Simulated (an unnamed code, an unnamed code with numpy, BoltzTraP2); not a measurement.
# KBr: band edges, effective masses and transport, part 2 of 3

How do electrons and holes move in KBr? Find the band edges, their curvature and the transport coefficients against doping.

unnamed code; DFT LDA, scalar-relativistic, plane waves, PAW.

So far, gap on the ground-state mesh (eV): step 2 (a first look on a coarse mesh) 3.47; step 3 (relaxing the structure) 4.02; step 5 (tight relaxation) 4.03. The relaxed cell has a = 3.828 Å (conventional setting).

## (7) Effective masses

The curvature is taken from levels at small steps around each extremum, in 13 directions and at two step lengths.

input.yaml

```yaml
crystal:
  lattice:
    - [3.828396628, 0.0, 0.0]
    - [0.0, 3.828396628, 0.0]
    - [0.0, 0.0, 3.828396628]
  atoms:
    - { symbol: K, position: [0.0, 0.0, 0.0] }
    - { symbol: Br, position: [0.5, 0.5, 0.5] }
kpoints:
  mp_grid: { grid: [6, 6, 6] }
hamiltonian:
  xc: lda
scf:
  occupations: { method: gaussian, width: 0.01 }
  n_extra_bands: 8
output:
  eigenvalues: true
  eigenstates:
    kpoints:
      - [0.0, 0.0, 0.0]
      - [0.004874466, 0.0, 0.0]
      - [0.0, 0.004874466, 0.0]
      - [0.0, 0.0, 0.004874466]
      - [0.003446768, 0.003446768, 0.0]
      - [0.003446768, -0.003446768, 0.0]
      - [0.003446768, 0.0, 0.003446768]
      - [0.003446768, 0.0, -0.003446768]
      [... 204 more points cut here ...]
checkpoint:
  read: start.run
  write: ck
  compress: false
  write_wavefunctions: false
  write_every: 100000
```

Launch:

```console
$ dft run input.yaml --threads 2 --pin off --max-ram 5120MiB --backend cpu --events-out ev --progress --plain --runs-dir out
```

Numbers of over 12 decimals in the logs are rounded to 6 here.

The program printed:

```text
[...]
Crystal: 2 atoms, lattice volume = 56.111 Å³
Basis set: ecut = 420 eV, 1045 PW (Γ)
Bands: 16, of which v1, the nominal top of the filled ones, is band 8 counted from 1 (7 counted from 0)
Symmetry: 48 space group operations
[...]
k-points: 20 of 216
[...]
SCF iter   2: F=-4193.578382 eV  HF=-4193.578382 eV  |F-HF|=7.28e-11  |Δ(HF+E_count)|=   2.45e-7  Δρ=7.45e-7  dr2=1.03e-10  ethr=1.35e-12  ⟨swp⟩=6.5  Hψ=1419  notcnv=0
SCF 1 converged in 2 iterations: F = -4193.578382 eV  dr2 = 1.03e-10
[...]
SCF converged after 2 iterations
Free energy (F): -4193.578382 eV
[...]
Internal energy: -4193.578382 eV  (E = F + TS)
E sigma→0 (E₀):  -4193.578382 eV
Fermi energy:    5.465495 eV
[...]
--- Band table (eV; the first three rows and the last of 20) ---
  k-point 0: bands = [... 4 lower, -8.3054, 3.1283, 3.1283, 3.1283, 7.4800, 8.7733, 8.7733, 13.2420, ... 4 higher]
  k-point 1: bands = [... 4 lower, -8.2610, 2.3832, 3.1237, 3.1237, 8.1928, 9.0132, 9.5545, 13.1614, ... 4 higher]
  k-point 2: bands = [... 4 lower, -8.1591, 1.3158, 3.1127, 3.1127, 9.4359, 9.6845, 11.1019, 13.1788, ... 4 higher]
  k-point 19: bands = [... 4 lower, -8.4969, 1.5076, 1.5076, 1.5076, 10.9263, 10.9263, 10.9263, 13.3131, ... 4 higher]
```

The job ended after 2.2 s (2 threads of Intel Xeon Platinum 8488C (Sapphire Rapids), shared host; peak memory 0.4 GiB).

Numbers from this step:

| Item | Value |
| --- | --- |
| gap | 4.029 eV |
| least direct gap at the extrema | 4.352 eV |

Principal masses from central differences at 0.008 and 0.03 1/Å; none where several bands meet, where no mass tensor could be fitted or where the gap at the point is too small for a parabola. Band extrema:

```
      band  point  k1    k2    k3  valleys in the zone  degeneracy  E - E_VBM (eV)  direct gap there (eV)  m1 (m_e)  m2 (m_e)  m3 (m_e)  DOS mass of one valley (m_e)  conductivity mass (m_e)  non-parabolicity (1/eV)
conduction      Γ   0     0     0                    1           1           4.029                  4.352     0.301     0.301     0.301                         0.301                    0.301                        -
conduction      M   0  -0.5  -0.5                    3           1            4.89                   4.89     0.486     0.486     0.567                         0.512                    0.511                        -
   valence      M   0  -0.5  -0.5                    3           1               0                   4.89     0.377      2.74      2.74                          1.42                    0.887                        -
   valence      Γ   0     0     0                    1           3         -0.3227                  4.352         -         -         -                             -                        -                        -
```

Cartesian directions of the cell. Directional masses, by row:

```csv
band,point,branch from the edge,offset from the edge (eV),m along 100 (m_e),m along 010 (m_e),m along 001 (m_e),m along 110 (m_e),m along 101 (m_e),m along 011 (m_e),m along 111 (m_e)
conduction,Γ,1,0,0.301,0.301,0.301,0.301,0.301,0.301,0.301
conduction,M,1,0,0.567,0.486,0.486,0.524,0.524,0.486,0.511
valence,M,1,0,0.377,2.74,2.74,0.663,0.663,2.74,0.887
valence,Γ,1,0,46.2,46.2,46.2,40.6,40.6,40.6,1.35
valence,Γ,2,0,46.2,46.2,46.2,0.906,0.906,0.906,1.35
valence,Γ,3,0,0.293,0.293,0.293,0.429,0.429,0.429,0.507
```

Band alignment, in eV, zero at the valence-band maximum:

```
              energy (eV)
conduction Γ         4.03
conduction M         4.89
   valence M         0.00
   valence Γ        -0.32
   valence Γ        -0.32
   valence Γ        -0.32
```

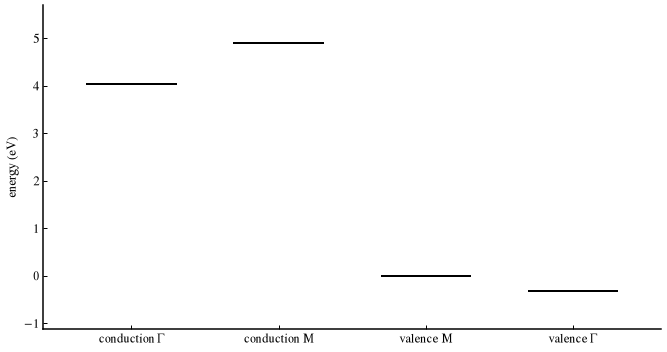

Band alignment.

The refined gap is 4.029 eV, within a few meV of the value on the ground-state mesh.

## (8) Boltzmann transport at constant relaxation time

The bands are interpolated by star functions and summed on a fine mesh. With rigid bands and one relaxation time τ, the Seebeck coefficient is free of τ and the conductivities scale with it.

This step: DFT LDA, scalar-relativistic, plane waves, PAW (unnamed code with numpy post-processing).

This step gave:

| Quantity | Value |
| --- | --- |
| hole density-of-states mass at 300 K | 3.13 m_e, all valleys |
| electron density-of-states mass at 300 K | 0.307 m_e, all valleys; rough where light |
| gap used | 4.029 eV |

Rigid bands, constant relaxation time; rows that the mesh does not resolve are left out; x, y and z agree. Transport, by row, the first 40 of 47 rows:

```
T (K)  doping (cm^-3, + holes)  mu - E_VBM (eV)  S x (uV/K)  sigma/tau x (1/(Ω m s))  kappa_e/tau x (W/(m K s))  S² sigma/tau x (W/(m K² s))  R_H, B along z (cm³/C)  Lorenz number (1e-8 V²/K²)  conductivity mass (m_e)  minority/majority carriers  mean S with tau ~ 1/DOS (uV/K)
  300                 -1.00e21            4.921       -19.9                  5.66e19                    4.31e14                      2.24e10                -0.00614                        2.54                    0.498                    3.00e-84                            30.4
  300                 -3.00e20            4.498       -22.6                  2.14e19                    1.55e14                      1.09e10                 -0.0207                        2.42                    0.396                    1.30e-76                           -10.2
  300                 -1.00e20            4.268       -44.1                  8.07e18                    5.69e13                      1.57e10                 -0.0623                        2.35                    0.349                    2.70e-72                           -22.1
  300                 -3.00e19            4.136       -90.9                  2.58e18                    1.69e13                      2.13e10                  -0.208                        2.18                    0.327                    1.50e-69                           -57.6
  300                 -1.00e19            4.071      -158.5                  8.83e17                    5.32e12                      2.22e10                  -0.626                        2.01                    0.319                    5.60e-68                          -116.8
  300                 -3.00e18            4.026      -250.2                  2.68e17                    1.53e12                      1.68e10                   -2.08                         1.9                    0.315                    1.10e-66                            -204
  300                 -1.00e18            3.994      -341.1                  8.98e16                    5.03e11                      1.04e10                   -6.24                        1.87                    0.314                    1.10e-65                          -293.2
  300                 -1.00e17            3.932      -537.8                  9.00e15                    4.99e10                       2.60e9                   -62.4                        1.85                    0.313                    1.20e-63                          -489.1
  300                  1.00e17           0.1871       841.7                  2.94e15                    1.68e10                       2.08e9                    31.7                        1.91                    0.959                    1.20e-63                           785.5
  300                  1.00e18           0.1275       643.3                  2.94e16                    1.68e11                      1.22e10                    3.17                        1.91                    0.959                    1.20e-65                           587.1
  300                  3.00e18            0.099       548.8                  8.81e16                    5.05e11                      2.65e10                    1.06                        1.91                    0.959                    1.40e-66                           492.7
  300                  1.00e19           0.0674       445.5                  2.94e17                    1.68e12                      5.83e10                   0.316                        1.91                     0.96                    1.20e-67                           389.6
  300                  3.00e19           0.0378       352.1                  8.79e17                    5.08e12                      1.09e11                   0.105                        1.93                    0.962                    1.30e-68                           296.8
  300                  1.00e20           0.0025       252.8                  2.91e18                    1.72e13                      1.86e11                  0.0314                        1.97                    0.969                    9.70e-70                           199.1
  300                  3.00e20          -0.0373       169.9                  8.56e18                    5.29e13                      2.47e11                  0.0103                        2.06                    0.988                    6.90e-71                           119.3
  300                  1.00e21          -0.1022          99                  2.70e19                    1.83e14                      2.64e11                  0.0029                        2.26                     1.05                    1.70e-72                            52.5
  600                 -1.00e21            4.904       -38.5                  5.65e19                    8.99e14                      8.37e10                -0.00615                        2.65                    0.499                    2.90e-42                            28.6
  600                 -3.00e20            4.492         -45                  2.12e19                    2.98e14                      4.29e10                 -0.0207                        2.35                    0.399                    2.80e-38                           -20.1
  600                 -1.00e20            4.259       -85.2                  7.93e18                    1.04e14                      5.76e10                 -0.0624                        2.19                    0.355                    7.70e-36                           -48.7
  600                 -3.00e19            4.115      -156.8                  2.52e18                    3.02e13                      6.19e10                  -0.208                           2                    0.336                    4.10e-34                          -111.1
  600                 -1.00e19            4.032      -239.6                  8.55e17                    9.75e12                      4.91e10                  -0.626                         1.9                     0.33                    6.20e-33                          -189.2
  600                 -3.00e18             3.96      -338.7                  2.58e17                    2.88e12                      2.96e10                   -2.09                        1.86                    0.327                    8.30e-32                          -286.4
  600                 -1.00e18              3.9        -432                  8.64e16                    9.56e11                      1.61e10                   -6.26                        1.85                    0.326                    7.90e-31                          -379.2
  600                 -1.00e17             3.78      -629.8                  8.64e15                    9.54e10                       3.43e9                   -62.6                        1.84                    0.326                    8.10e-29                          -576.7
  600                  1.00e17           0.4354       951.8                  2.66e15                    3.39e10                       2.41e9                    28.8                        2.12                     1.06                    8.10e-29                           876.9
  600                  1.00e18           0.3163       753.5                  2.66e16                    3.39e11                      1.51e10                    2.88                        2.12                     1.06                    8.10e-31                           678.5
  600                  3.00e18           0.2594       658.8                  7.98e16                    1.02e12                      3.47e10                   0.961                        2.12                     1.06                    9.00e-32                           583.9
  600                  1.00e19           0.1969       555.3                  2.66e17                    3.39e12                      8.20e10                   0.288                        2.12                     1.06                    8.10e-33                           480.4
  600                  3.00e19           0.1395       461.2                  7.97e17                    1.02e13                      1.69e11                  0.0959                        2.13                     1.06                    8.80e-34                           386.3
  600                  1.00e20           0.0748       359.5                  2.64e18                    3.40e13                      3.42e11                  0.0286                        2.14                     1.07                    7.60e-35                           284.6
  600                  3.00e20           0.0114       270.3                  7.82e18                    1.02e14                      5.72e11                 0.00936                        2.18                     1.08                    7.40e-36                           195.3
  600                  1.00e21          -0.0714         184                  2.50e19                    3.39e14                      8.46e11                 0.00264                        2.26                     1.13                    4.50e-37                           107.8
  900                 -3.00e20            4.481         -68                  2.09e19                    4.36e14                      9.64e10                 -0.0208                        2.32                    0.405                    2.70e-25                           -30.3
  900                 -1.00e20            4.241      -120.7                  7.75e18                    1.45e14                      1.13e11                 -0.0625                        2.08                    0.364                    1.80e-23                           -74.8
  900                 -3.00e19             4.08      -203.6                  2.44e18                    4.23e13                      1.01e11                  -0.209                        1.93                    0.347                    4.70e-22                          -151.4
  900                 -1.00e19            3.974      -291.2                  8.26e17                    1.39e13                      7.00e10                  -0.627                        1.87                    0.341                    5.60e-21                          -236.5
  900                 -3.00e18            3.873      -392.4                  2.49e17                    4.13e12                      3.84e10                   -2.09                        1.84                    0.339                    6.80e-20                          -336.6
  900                 -1.00e18            3.785      -486.3                  8.32e16                    1.38e12                      1.97e10                   -6.27                        1.84                    0.339                    6.30e-19                          -430.2
  900                 -1.00e17            3.606      -684.4                  8.32e15                    1.37e11                       3.90e9                   -62.7                        1.83                    0.338                    6.40e-17                          -628.2
  900                  1.00e17           0.7139        1025                  2.39e15                    4.28e10                       2.51e9                    25.2                        1.99                     1.18                    6.40e-17                           940.2
```

Mean of the diagonal. The Seebeck coefficient by p-type doping:

```
p-type doping (cm^-3)  300 K (μV/K)  600 K (μV/K)  900 K (μV/K)
               1.0e17           842           952          1025
               1.0e18           643           754           826
               3.0e18           549           659           732
               1.0e19           446           555           628
               3.0e19           352           461           534
               1.0e20           253           360           431
               3.0e20           170           270           339
               1.0e21            99           184           245
```

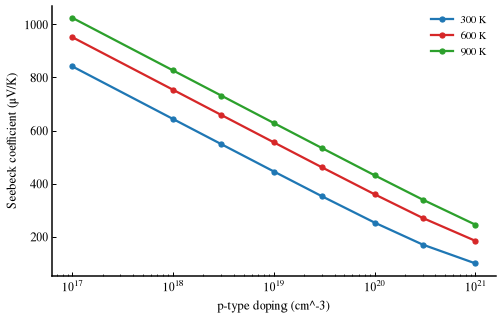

Seebeck coefficient against p-type doping.

The density of states has structure finer than the step of the table below, so its rows give means over 0.5 eV, whole bins alone (the curve runs from -1.5 to 5.5 eV). Peaks (eV: height): -0.34: 6.82.

The density of states by energy, zero at the valence-band maximum; means over each step:

```csv
energy (eV),density of states (states/eV/cell)
-1.0,2.19
-0.5,3.32
0.0,0.516
0.5,0
1.0,0
1.5,0
2.0,0
2.5,0
3.0,0
3.5,0
4.0,0.00970
4.5,0.0618
5.0,0.258
```

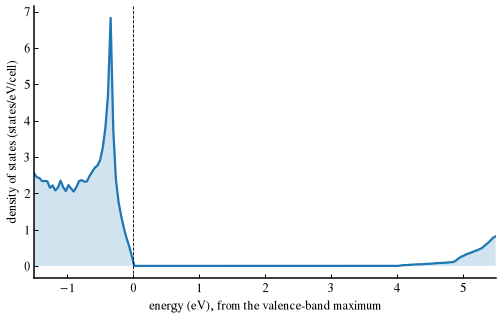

Density of states against energy.

Settings: bands on 18×18×18 points, 1452 star functions (5 a point), sums on 105×105×105; no shift of the gap.

The thermal density-of-states mass of electrons, 0.31 mₑ, agrees with 0.30 mₑ from the curvature and the valley count.

[end of part 2 of 3]

[Launcher and loader lines and one remark on files are left out of these logs.]

[Logs are printed without paths, hosts, clocks, repeated set-up lines and the standing remarks that a program may print on its own settings, such as how far it seeks lower states.]

[Hosts, paths, dates, database ids (printed as entryN), source tags and the programs' standing remarks are cut or masked in the printed files.]
